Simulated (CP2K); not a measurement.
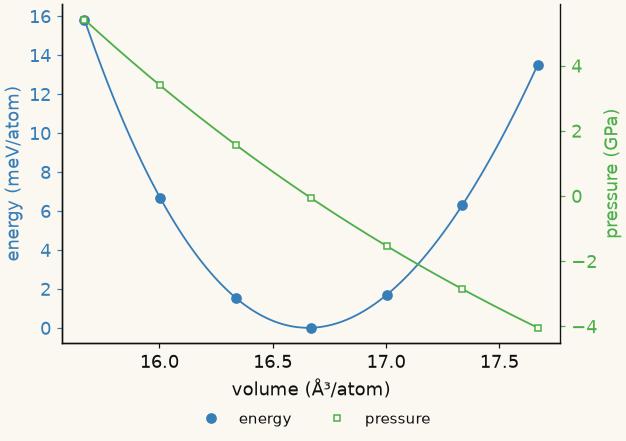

The figure shows the energy and pressure against volume for Al, space group P6_3/mmc (No. 194).

Cell as given: a = 2.812 Å, b = 2.812 Å, c = 4.867 Å, α = 90.00°, β = 90.00°, γ = 120.00°; 2 atoms.

Method: DFT in Gaussian orbitals with a plane-wave density, no spin polarisation; energies at scaled volumes of the given cell, shape and fractions fixed, counted from the fit's minimum, third-order Birch-Murnaghan fit (CP2K 2026.2). Level: PBEsol.

- k mesh: 11×11×6
- occupations: Fermi–Dirac
- smearing width: 0.05 eV
- potentials: GTH PBE with UZH TZVP basis
- density cutoff: 6123 eV
- program settings: ngrids 5, basis sets Al TZVP-MOLOPT-PBE-GTH-q3, cutoff ry 450 Ry, rel cutoff ry 60 Ry

### Give the fitted equation-of-state parameters.

A third-order Birch–Murnaghan fit gives V0 = 16.66 Å³/atom, B0 = 77.9 GPa and B′ = 4.3.

### How does the pressure vary with volume?

It falls from 5.41 GPa at volume 15.67 Å³/atom to −4.05 GPa at 17.67 Å³/atom, and changes sign near 16.66 Å³/atom.

Keep in mind: shape and atomic fractions are frozen while scaling, which makes layered, chain and framework solids too stiff.

The PBEsol equation of state behind this (2 atoms in its input) needed 4.5 min of wall time on one thread of Arm Neoverse V1. The host was shared, so the time is rough.
